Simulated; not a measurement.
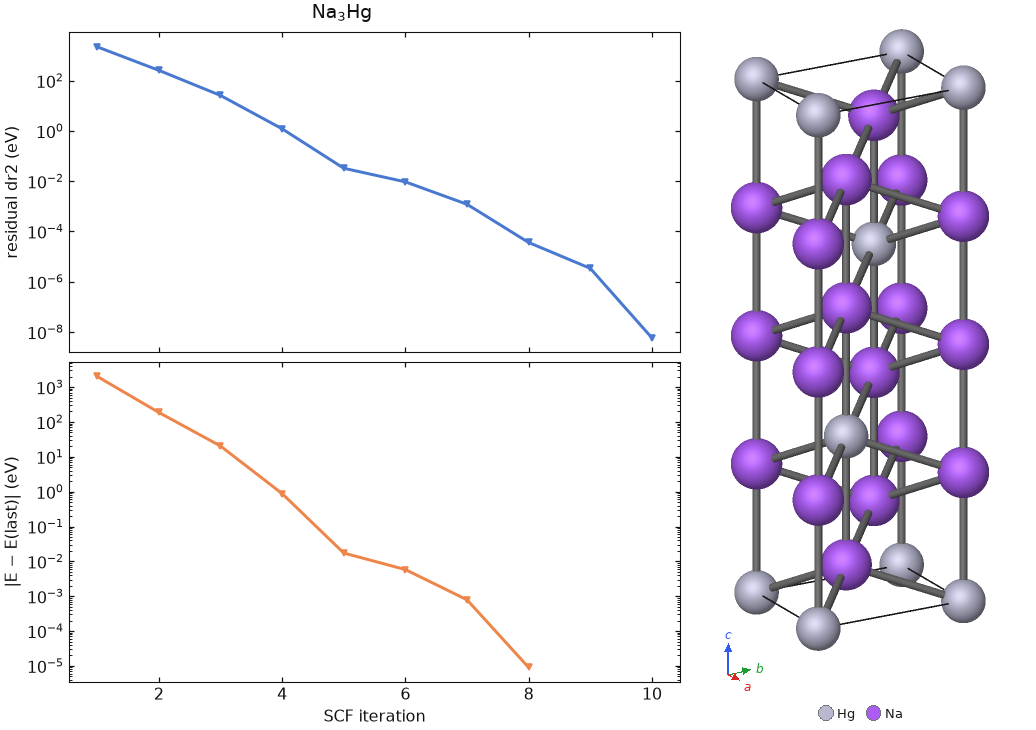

Beside the plot: the structure in its conventional cell.

The plot shows the SCF iterations of a calculation: density residual dr2, distance of the Harris–Foulkes energy from its last value. Energy differences below 3 × 10⁻⁶ eV aren't drawn. The starting density is a sum of atomic densities corrected by a trained network.

Na3Hg (4 atoms in the cell), run with an electronic-structure code.

```
crystal:
  lattice:
    - [2.687918756694, 1.55187061772, 4.400863977506]
    - [-2.687918756694, 1.55187061772, 4.400863977506]
    - [0.0, -3.103741235491, 4.400863977488]
  atoms:
    - { symbol: Hg, position: [0.0, 0.0, 0.0] }
    - { symbol: Na, position: [0.5, 0.5, 0.5] }
    - { symbol: Na, position: [0.25036558, 0.25036558, 0.25036558] }
    - { symbol: Na, position: [0.74963442, 0.74963442, 0.74963442] }
basis:
  ecutwfc: 30
  ecutrho_ratio: 4
kpoints:
  mp_grid: { grid: [8, 8, 8] }
hamiltonian:
  xc: r2scan
scf:
  occupations: { method: gaussian, width: 0.05 }
  max_iter: 100
output:
  forces: true
  stress: true
```

Launched with:
```bash
dft run input.yaml --threads 4 --pin off --max-ram 9216MiB --backend cpu --events-out ev --progress --plain --runs-dir out
```

How did this run end?

Converged, in 10 iterations. The residual falls at every step.

What is the residual at the start and at the end?

It starts near 2 × 10³ and ends near 6 × 10⁻⁹ eV.

Is anything amiss with this input?

The input holds a fault (a cutoff far too low). The SCF closed all the same, which doesn't make the results meaningful for the real system.

Run time: a run of the calculation behind this (4 atoms in its input) took 1.2 s (wall time) on 4 threads of Intel Xeon at 2.7 GHz, with a peak memory of 0.3 GiB. The host was shared, and the program was a development build.
